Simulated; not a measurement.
**SiAs+ (singlet): one geometry, many settings at distance Si1–As2 = 3.224 Å**

What do other methods and options give for SiAs+ (singlet) at this geometry, and how long do they take?

Computed with an electronic-structure code, Gaussian basis. Level: the settings change from run to run.

26 further runs of the same task are left out: 3 for a known fault of the program, 19 that didn't finish, 4 set aside as unsound or not needed.

### 1 The system

The geometry derives from a PBE0/def2-TZVP stationary point (not a proven minimum). One bond is set to the value named and the two fragments are kept rigid. No spin-orbit coupling is included. The filled d shell of As may be among the frozen orbitals whatever the setting's name suggests; the logs give the count.

2 atoms, charge 1, spin multiplicity 1.

Atoms are counted from 1 here; the program's logs count them from 0.

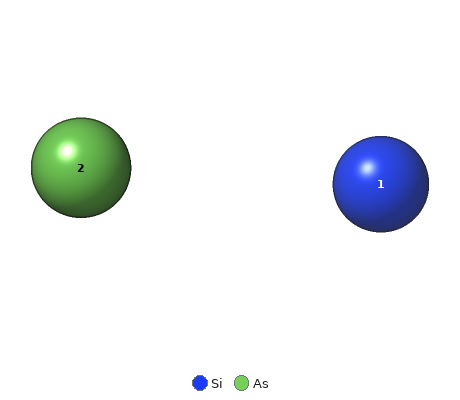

The structure; silicon blue, arsenic green; atoms are numbered from 1 in the order of the file.

Geometry (Å):

```xyz
2

Si    0.0000    0.0000    0.0000
As    0.0000    0.0000    3.2240
```

### 2 MRCISD+Q(2,6)/cc-pVDZ

Input file in.yaml:

```yaml
crystal:
  periodic: [false, false, false]
  atoms:
    - {symbol: Si, position_ang: [0.000000, 0.000000, 0.000000]}
    - {symbol: As, position_ang: [0.000000, 0.000000, 3.224000]}
basis:
  gaussian: {orbitals: cc-pVDZ}
total_charge: 1
correlation: {method: fic_mrcisd_q, electrons: outside_noble_gas, active_space: {window: {electrons: 2, orbitals: 6}}}
```

Launch:

```console
$ dft run in.yaml --threads 1 --pin off --events-out ev --progress --plain --max-ram 2393MiB
```

Standard output, cut to the lines that bear on the results:

```text
Functional definition: HF
  name "HF"
  cite "Fock, Z. Phys. 61, 126 (1930) doi:10.1007/BF01340294"
  parent pbe
[...]
514 factors; integrals over basis functions are off by at most 9.1e-4 eV
[...]
mean field -68644.91563015 eV, -2522.6541202131 hartree, gradient 1.9e-6 eV, S^2 0.000000; 7 other end points of the search recorded, 0 dependent functions left out; unrestricted orbitals would lower it
reference -68644.91563015 eV, -2522.6541202131 hartree; 23, 23 occupied and 22, 22 virtual orbitals, 514 factors
state -68646.20767261 eV, -2522.7016018975 hartree
contracted CI cycle   1: correlation 0.00000000 eV, 0.0000000000 hartree, residual 1.17e1 eV
contracted CI cycle   2: correlation -3.64309690 eV, -0.1338813416 hartree, residual 2.29e0 eV
contracted CI cycle   3: correlation -3.82551513 eV, -0.1405850879 hartree, residual 9.39e-1 eV
contracted CI cycle   4: correlation -3.85386354 eV, -0.1416268729 hartree, residual 3.68e-1 eV
contracted CI cycle   5: correlation -3.85861540 eV, -0.1418015005 hartree, residual 1.54e-1 eV
contracted CI cycle   6: correlation -3.85955572 eV, -0.1418360565 hartree, residual 9.15e-2 eV
contracted CI cycle   7: correlation -3.85991830 eV, -0.1418493813 hartree, residual 5.31e-2 eV
contracted CI cycle   8: correlation -3.86003875 eV, -0.1418538075 hartree, residual 2.82e-2 eV
contracted CI cycle   9: correlation -3.86006692 eV, -0.1418548430 hartree, residual 1.22e-2 eV
[...]
state -68646.20767261 eV, -2522.7016018975 hartree; corrected -68650.60847539 eV, -2522.8633284168 hartree
state -68645.66105839 eV, -2522.6815141955 hartree
contracted CI cycle   1: correlation 0.00000000 eV, 0.0000000000 hartree, residual 1.17e1 eV
contracted CI cycle   2: correlation -3.62489645 eV, -0.1332124875 hartree, residual 3.07e0 eV
contracted CI cycle   3: correlation -3.94076222 eV, -0.1448203404 hartree, residual 1.28e0 eV
contracted CI cycle   4: correlation -3.99757837 eV, -0.1469082954 hartree, residual 5.75e-1 eV
contracted CI cycle   5: correlation -4.00996966 eV, -0.1473636668 hartree, residual 2.88e-1 eV
contracted CI cycle   6: correlation -4.01338178 eV, -0.1474890601 hartree, residual 1.57e-1 eV
contracted CI cycle   7: correlation -4.01430805 eV, -0.1475230998 hartree, residual 7.93e-2 eV
contracted CI cycle   8: correlation -4.01455350 eV, -0.1475321200 hartree, residual 3.96e-2 eV
contracted CI cycle   9: correlation -4.01461457 eV, -0.1475343643 hartree, residual 1.85e-2 eV
contracted CI cycle  10: correlation -4.01462476 eV, -0.1475347388 hartree, residual 6.57e-3 eV
contracted CI cycle  11: correlation -4.01462608 eV, -0.1475347871 hartree, residual 2.59e-3 eV
contracted CI cycle  12: correlation -4.01462639 eV, -0.1475347985 hartree, residual 1.58e-3 eV
contracted CI cycle  13: correlation -4.01462649 eV, -0.1475348022 hartree, residual 8.08e-4 eV
state -68645.66105839 eV, -2522.6815141955 hartree; corrected -68650.34627051 eV, -2522.8536925654 hartree
state -68646.20767261 eV, -2522.7016018975 hartree; corrected -68650.60847539 eV, -2522.8633284168 hartree
[...]
Total energy: -68650.60847539 eV, -2522.8633284168 hartree
```

Wall time 17 s (1 thread of Arm Neoverse V2, shared host).

From the report: 26 determinants; active occupations 0.76, 0.59, 0.37, 0.28, 0.00, 0.00.

### 3 HF/STO-3G

Input file in.yaml:

```yaml
crystal:
  periodic: [false, false, false]
  atoms:
    - {symbol: Si, position_ang: [0.000000, 0.000000, 0.000000]}
    - {symbol: As, position_ang: [0.000000, 0.000000, 3.224000]}
basis:
  gaussian: {orbitals: STO-3G}
total_charge: 1
magnetization: {spin_polarized: false}
hamiltonian: {xc: hf}
scf: {lower_state_search: full}
output: {orbitals: {seedname: orbitals}}
```

Same command.

Standard output:

```text
Functional definition: HF
  name "HF"
  cite "Fock, Z. Phys. 61, 126 (1930) doi:10.1007/BF01340294"
  parent pbe
  exchange = exact_x
  correlation = 0
262 factors; integrals over basis functions are off by at most 1.3e-5 eV
mean field evaluation 1: about -67870.8452 eV, gradient 1.9e1 eV
mean field evaluation 2: about -67870.8499 eV, gradient 1.9e1 eV
mean field evaluation 4: about -67876.3072 eV, gradient 1.1e1 eV
mean field evaluation 8: about -67877.8831 eV, gradient 1.6e-1 eV
mean field evaluation 16: about -67873.6605 eV, gradient 1.1e1 eV
mean field evaluation 32: about -67874.8859 eV, gradient 4.8e0 eV
mean field -67877.88072302 eV, -2494.4661072909 hartree, gradient 8.6e-6 eV, S^2 0.000000; 0 other end points of the search recorded, 0 dependent functions left out
reference -67877.88072302 eV, -2494.4661072909 hartree; 23, 23 occupied and 4, 4 virtual orbitals, 262 factors
Total energy: -67877.88072302 eV, -2494.4661072909 hartree
```

Wall time 0.15 s (1 thread of Arm Neoverse V2, shared host).

### 4 BCCD(T) on RHF/def2-TZVP

Input file in.yaml:

```yaml
crystal:
  periodic: [false, false, false]
  atoms:
    - {symbol: Si, position_ang: [0.000000, 0.000000, 0.000000]}
    - {symbol: As, position_ang: [0.000000, 0.000000, 3.224000]}
basis:
  gaussian: {orbitals: def2-TZVP}
total_charge: 1
magnetization: {spin_polarized: false}
correlation: {method: bccd_t, electrons: outside_noble_gas}
scf: {omitted_lower_state_checks: [cluster_reference]}
```

Same command.

Standard output, cut to the lines that bear on the results:

```text
Functional definition: HF
  name "HF"
  cite "Fock, Z. Phys. 61, 126 (1930) doi:10.1007/BF01340294"
  parent pbe
[...]
532 factors; integrals over basis functions are off by at most 1.5e-3 eV
[...]
mean field -68645.78794963 eV, -2522.6861773626 hartree, gradient 2.5e-6 eV, S^2 0.000000; 7 other end points of the search recorded, 0 dependent functions left out; unrestricted orbitals would lower it
19 core orbitals not correlated: weight in the atoms' cores, before any rotation towards them, 1.000 or more for the frozen orbitals, at most 0.000 for the correlated occupied ones
reference -68645.78794963 eV, -2522.6861773626 hartree; 4, 4 occupied and 62, 62 virtual orbitals, 532 factors
second order -4.42291841 eV of doubles, -0.00000000 eV of singles
cycle   1  -5.15857547 eV  change   -7.4e-1 eV  update   1.3e-1
[...]
cycle  23  -5.63499104 eV  change   -5.9e-6 eV  update   5.2e-6
perturbative correction -0.72092261 eV, -0.0264934172 hartree
Total energy: -68652.14386328 eV, -2522.9197528810 hartree
Checks for a lower state left out: cluster_reference
```

Wall time 3.7 s (1 thread of Arm Neoverse V2, shared host).

From the report: correlation -6.3559 eV; largest double amplitude 0.24.

### 5 HF/def2-mTZVP

Input file in.yaml:

```yaml
crystal:
  periodic: [false, false, false]
  atoms:
    - {symbol: Si, position_ang: [0.000000, 0.000000, 0.000000]}
    - {symbol: As, position_ang: [0.000000, 0.000000, 3.224000]}
basis:
  gaussian: {orbitals: def2-mTZVP}
total_charge: 1
magnetization: {spin_polarized: false}
hamiltonian: {xc: hf}
output: {orbitals: {seedname: orbitals}}
```

Same command.

Standard output:

```text
Functional definition: HF
  name "HF"
  cite "Fock, Z. Phys. 61, 126 (1930) doi:10.1007/BF01340294"
  parent pbe
  exchange = exact_x
  correlation = 0
554 factors; integrals over basis functions are off by at most 1.9e-4 eV
mean field evaluation 1: about -68642.6159 eV, gradient 2.0e1 eV
mean field evaluation 2: about -68642.6160 eV, gradient 2.0e1 eV
mean field evaluation 4: about -68645.2138 eV, gradient 2.6e0 eV
mean field evaluation 8: about -68645.5394 eV, gradient 9.5e-1 eV
mean field evaluation 16: about -68645.1015 eV, gradient 3.0e0 eV
mean field evaluation 32: about -68639.1576 eV, gradient 1.9e1 eV
mean field evaluation 64: about -68638.0188 eV, gradient 3.9e1 eV
mean field -68645.54656466 eV, -2522.6773066285 hartree, gradient 1.1e-5 eV, S^2 0.000000; 0 other end points of the search recorded, 0 dependent functions left out
reference -68645.54656466 eV, -2522.6773066285 hartree; 23, 23 occupied and 35, 35 virtual orbitals, 554 factors
Total energy: -68645.54656466 eV, -2522.6773066285 hartree
```

Run time: 0.75 s. Hardware: 1 thread of Arm Neoverse V2, shared host.

### 6 CASSCF(6,7)/cc-pVDZ

Input file in.yaml:

```yaml
crystal:
  periodic: [false, false, false]
  atoms:
    - {symbol: Si, position_ang: [0.000000, 0.000000, 0.000000]}
    - {symbol: As, position_ang: [0.000000, 0.000000, 3.224000]}
basis:
  gaussian: {orbitals: cc-pVDZ, point_charges: [{charge: -0.50, position_ang: [4.148, -0.165, 0.494]}]}
total_charge: 1
correlation: {active_space: {window: {electrons: 6, orbitals: 7}, states: [{multiplicity: 1, weights: [1, 0.5, 1, 0.5]}], root: 2}}
scf: {lower_state_search: off}
```

Same command.

Standard output, cut to the lines that bear on the results:

```text
Functional definition: HF
  name "HF"
  cite "Fock, Z. Phys. 61, 126 (1930) doi:10.1007/BF01340294"
  parent pbe
[...]
846 factors; integrals over basis functions are off by at most 1.4e-7 eV
[...]
mean field -68646.66089539 eV, -2522.7182575276 hartree, gradient 2.9e-6 eV, S^2 0.000000; 0 other end points of the search recorded, 0 dependent functions left out
reference -68646.66089539 eV, -2522.7182575276 hartree; 23, 23 occupied and 22, 22 virtual orbitals, 846 factors
state -68649.11651347 eV, -2522.8084998275 hartree
state -68649.09571866 eV, -2522.8077356324 hartree
state -68648.79604008 eV, -2522.7967226478 hartree
state -68648.66181137 eV, -2522.7917898336 hartree
Total energy: -68648.79604008 eV, -2522.7967226478 hartree
Checks for a lower state left out: stability, starts, cluster_reference, orbital_swaps, neighbouring_geometries, increment
```

It took 2.1 s on 1 thread of Arm Neoverse V2, shared host.

From the report: 1,225 determinants; active occupations (of the averaged states) 1.94, 1.67, 0.97, 0.87, 0.26, 0.17, 0.12.

### 7 MRCISD+Q(12,7)/STO-3G

Input file in.yaml:

```yaml
crystal:
  periodic: [false, false, false]
  atoms:
    - {symbol: Si, position_ang: [0.000000, 0.000000, 0.000000]}
    - {symbol: As, position_ang: [0.000000, 0.000000, 3.224000]}
basis:
  gaussian: {orbitals: STO-3G}
total_charge: 1
correlation: {method: fic_mrcisd_q, electrons: valence, active_space: {window: {electrons: 12, orbitals: 7}, states: [{multiplicity: 1, weights: [1, 1]}]}}
```

Same command.

Standard output, cut to the lines that bear on the results:

```text
Functional definition: HF
  name "HF"
  cite "Fock, Z. Phys. 61, 126 (1930) doi:10.1007/BF01340294"
  parent pbe
[...]
333 factors; integrals over basis functions are off by at most 3.7e-8 eV
[...]
mean field -67877.88074707 eV, -2494.4661081748 hartree, gradient 3.9e-6 eV, S^2 0.000000; 7 other end points of the search recorded, 0 dependent functions left out; unrestricted orbitals would lower it
reference -67877.88074707 eV, -2494.4661081748 hartree; 23, 23 occupied and 4, 4 virtual orbitals, 333 factors
state -67879.89830494 eV, -2494.5402520590 hartree
state -67878.84677411 eV, -2494.5016090135 hartree
contracted CI cycle   1: correlation 0.00000000 eV, 0.0000000000 hartree, residual 5.06e0 eV
contracted CI cycle   2: correlation -1.23498597 eV, -0.0453848972 hartree, residual 1.33e0 eV
contracted CI cycle   3: correlation -1.30879981 eV, -0.0480975057 hartree, residual 5.33e-1 eV
contracted CI cycle   4: correlation -1.32215812 eV, -0.0485884148 hartree, residual 5.93e-1 eV
[...]
contracted CI cycle  21: correlation -2.29876760 eV, -0.0844781512 hartree, residual 7.57e-4 eV
contracted CI cycle  22: correlation -2.29876762 eV, -0.0844781518 hartree, residual 3.03e-4 eV
contracted CI cycle  23: correlation -2.29876762 eV, -0.0844781519 hartree, residual 1.61e-4 eV
contracted CI cycle  24: correlation -2.29876762 eV, -0.0844781520 hartree, residual 8.60e-5 eV
state -67878.64163041 eV, -2494.4940701218 hartree; corrected -67882.62983791 eV, -2494.6406340441 hartree
state -67878.64163041 eV, -2494.4940701218 hartree; corrected -67882.62983791 eV, -2494.6406340441 hartree
state -67878.64163041 eV, -2494.4940701218 hartree; corrected -67882.62983791 eV, -2494.6406340441 hartree
state -67878.64163041 eV, -2494.4940701218 hartree; corrected -67882.62983791 eV, -2494.6406340441 hartree
WARN: 5 active orbitals are nearly empty or full. The corrections depend on them more than the energy does, and are more stable in an active space without them
WARN: the results are in doubt because another end's mean lies 0.731 eV lower, and its corrected mean 1.601 eV higher
Total energy: -67882.62983791 eV, -2494.6406340441 hartree
In doubt: another end's mean lies 0.731 eV lower, and its corrected mean 1.601 eV higher
```

Run time: 6.5 s. Hardware: 1 thread of Arm Neoverse V2, shared host.

From the report: 12 determinants; active occupations (of the averaged states) 2.00, 2.00, 2.00, 2.00, 2.00, 1.00, 1.00. Mind the lines of doubt at the end of the log.

### 8 BCCD(T)/def2-SVP

Input file in.yaml:

```yaml
crystal:
  periodic: [false, false, false]
  atoms:
    - {symbol: Si, position_ang: [0.000000, 0.000000, 0.000000]}
    - {symbol: As, position_ang: [0.000000, 0.000000, 3.224000]}
basis:
  gaussian: {orbitals: def2-SVP}
total_charge: 1
magnetization: {spin_polarized: false}
hamiltonian: {xc: {name: PBE0}}
correlation: {method: bccd_t, electrons: valence}
output: {forces: true}
```

Same command.

Standard output, cut to the lines that bear on the results:

```text
Functional definition: PBE0
  name "PBE0"
  cite "Adamo & Barone, J. Chem. Phys. 110, 6158 (1999) doi:10.1063/1.478522"
  cite "Perdew, Burke & Ernzerhof, Phys. Rev. Lett. 77, 3865 (1996) doi:10.1103/PhysRevLett.77.3865"
  parent pbe
[...]
482 factors; integrals over basis functions are off by at most 5.6e-4 eV
[...]
mean field -68684.65453900 eV, -2524.1144981774 hartree, gradient 1.7e-6 eV, S^2 0.000000; 2 other end points of the search recorded, 0 dependent functions left out; unrestricted orbitals would lower it
[...]
unrestricted determinant -68637.65601165 eV, -2522.3873341539 hartree, S^2 2.0352
14 core orbitals not correlated: weight in the atoms' cores, before any rotation towards them, 1.000 or more for the frozen orbitals, at most 0.000 for the correlated occupied ones
reference -68634.69063821 eV, -2522.2783586900 hartree; 9, 9 occupied and 27, 27 virtual orbitals, 482 factors
second order -8.58105337 eV of doubles, -0.38732115 eV of singles
cycle   1  -7.57217959 eV  change     1.0e0 eV  update   2.9e-1
[...]
cycle  23  -8.73999424 eV  change    1.4e-7 eV  update   5.5e-7
perturbative correction -0.75854676 eV, -0.0278760792 hartree
WARN: these amplitudes may be one of several solutions (largest doubles amplitude 0.33, level shift 0.74 eV)
[...]
Total energy: -68644.18917920 eV, -2522.6274236332 hartree
Atom 0 at     0.000000     0.000000     0.000000 Å, force     0.000000    -0.000000     1.433771 eV/Å
Atom 1 at     0.000000     0.000000     3.224000 Å, force    -0.000000     0.000000    -1.433771 eV/Å
Dipole moment:    -0.000000    -0.000000    -0.636021 e Å
```

Wall time 5.5 s (1 thread of Arm Neoverse V2, shared host).

From the report: correlation -9.4985 eV; largest double amplitude 0.33. The report flags that the cluster equations may have other roots.

### 9 BCCD on RHF/def2-SVP

Edit in.yaml of step 8 so:

```diff
@@ -9,4 +9,3 @@
 magnetization: {spin_polarized: false}
-hamiltonian: {xc: {name: PBE0}}
-correlation: {method: bccd_t, electrons: valence}
+correlation: {method: bccd, electrons: outside_noble_gas}
 output: {forces: true}
```

Same command.

Standard output, cut to the lines that bear on the results:

```text
Functional definition: HF
  name "HF"
  cite "Fock, Z. Phys. 61, 126 (1930) doi:10.1007/BF01340294"
  parent pbe
[...]
482 factors; integrals over basis functions are off by at most 5.6e-4 eV
[...]
mean field -68635.48784822 eV, -2522.3076556174 hartree, gradient 2.1e-6 eV, S^2 0.000000; 8 other end points of the search recorded, 0 dependent functions left out; unrestricted orbitals would lower it
[...]
determinant -68635.48784822 eV, -2522.3076556174 hartree, with singles and doubles -68640.54405186 eV, -2522.4934676741 hartree
determinant -68633.12953541 eV, -2522.2209892203 hartree, with singles and doubles -68638.49879496 eV, -2522.4183058692 hartree
unrestricted determinant -68637.65601165 eV, -2522.3873341538 hartree, S^2 2.0352
19 core orbitals not correlated: weight in the atoms' cores, before any rotation towards them, 1.000 or more for the frozen orbitals, at most 0.000 for the correlated occupied ones
reference -68635.48784822 eV, -2522.3076556174 hartree; 4, 4 occupied and 27, 27 virtual orbitals, 482 factors
second order -3.58455305 eV of doubles, -0.00000000 eV of singles
cycle   1  -4.82237402 eV  change    2.3e-1 eV  update   1.4e-1
[...]
cycle  23  -4.97962911 eV  change   -1.3e-6 eV  update   7.3e-7
WARN: the results are in doubt because among natural orbitals full CI differs from the method by -0.246 eV
[...]
Total energy: -68640.46747733 eV, -2522.4906536119 hartree
Atom 0 at     0.000000     0.000000     0.000000 Å, force     0.000000    -0.000000     2.087101 eV/Å
Atom 1 at     0.000000     0.000000     3.224000 Å, force    -0.000000     0.000000    -2.087101 eV/Å
Dipole moment:    -0.000000    -0.000000    -0.659961 e Å
In doubt: among natural orbitals full CI differs from the method by -0.246 eV
```

Run time: 11 s. Hardware: 1 thread of Arm Neoverse V2, shared host.

From the report: correlation -4.9796 eV; largest double amplitude 0.33. Mind the lines of doubt at the end of the log.

### 10 CISD/cc-pVDZ

Input file in.yaml:

```yaml
crystal:
  periodic: [false, false, false]
  atoms:
    - {symbol: Si, position_ang: [0.000000, 0.000000, 0.000000]}
    - {symbol: As, position_ang: [0.000000, 0.000000, 3.224000]}
basis:
  gaussian: {orbitals: cc-pVDZ, point_charges: [{charge: 0.50, position_ang: [4.174, -0.001, -0.712]}]}
total_charge: 1
correlation: {active_space: {ras: {orbitals: [4, 0, 22], electrons: 8, max_holes: 2, max_particles: 2}, fixed_orbitals: true}}
```

The command is unchanged.

Standard output:

```text
Functional definition: HF
  name "HF"
  cite "Fock, Z. Phys. 61, 126 (1930) doi:10.1007/BF01340294"
  parent pbe
  exchange = exact_x
  correlation = 0
514 factors; integrals over basis functions are off by at most 9.1e-4 eV
mean field evaluation 1: about -68640.6681 eV, gradient 1.8e1 eV
mean field evaluation 2: about -68640.6687 eV, gradient 1.8e1 eV
mean field evaluation 4: about -68643.0554 eV, gradient 2.3e0 eV
mean field evaluation 8: about -68643.3292 eV, gradient 1.8e0 eV
mean field evaluation 16: about -68643.3696 eV, gradient 1.6e-5 eV
mean field evaluation 32: about -68643.3683 eV, gradient 1.7e-1 eV
mean field evaluation 64: about -68643.3145 eV, gradient 1.1e-2 eV
mean field evaluation 96: about -68643.3690 eV, gradient 2.6e-2 eV
mean field -68643.36958587 eV, -2522.5973041336 hartree, gradient 1.8e-6 eV, S^2 0.000000; 11 other end points of the search recorded, 0 dependent functions left out
reference -68643.36958587 eV, -2522.5973041336 hartree; 23, 23 occupied and 22, 22 virtual orbitals, 514 factors
state -68647.80960072 eV, -2522.7604716699 hartree
Total energy: -68647.80960072 eV, -2522.7604716699 hartree
```

It took 1.6 s on 1 thread of Arm Neoverse V2, shared host.

From the report: 10,693 determinants.

### 11 The runs in one table

 † marks a result that the program doubts.

| level | correlated | functions | energy (eV) | time |
| --- | --- | --- | --- | --- |
| MRCISD+Q(2,6)/cc-pVDZ | outside noble gas | 45 | -68650.6085 | 17 s |
| HF/STO-3G |  | 27 | -67877.8807 | 0.15 s |
| BCCD(T) on RHF/def2-TZVP | outside noble gas | 85 | -68652.1439 | 3.7 s |
| HF/def2-mTZVP |  | 58 | -68645.5466 | 0.75 s |
| CASSCF(6,7)/cc-pVDZ (excited root 2 of an average, beside a point charge) |  | 45 | -68648.7960 | 2.1 s |
| MRCISD+Q(12,7)/STO-3G (mean of several states) † | valence | 27 | -67882.6298 | 6.5 s |
| BCCD(T)/def2-SVP (on PBE0 orbitals) † | valence | 50 | -68644.1892 | 5.5 s |
| BCCD on RHF/def2-SVP † | outside noble gas | 50 | -68640.4675 | 11 s |
| CISD/cc-pVDZ (beside a point charge) | outside noble gas | 45 | -68647.8096 | 1.6 s |

### 12 Summary of results

| quantity | value |
| --- | --- |
| runs | 9 |
| quickest | HF/STO-3G, 0.15 s |
| slowest | MRCISD+Q(2,6)/cc-pVDZ, 17 s |

**Reading.** Total energies in different bases, with other cores or another treatment of relativity can't be set against each other. MRCISD+Q(2,6)/cc-pVDZ took 110 times as long as HF/STO-3G; the jobs differ in more than the method.
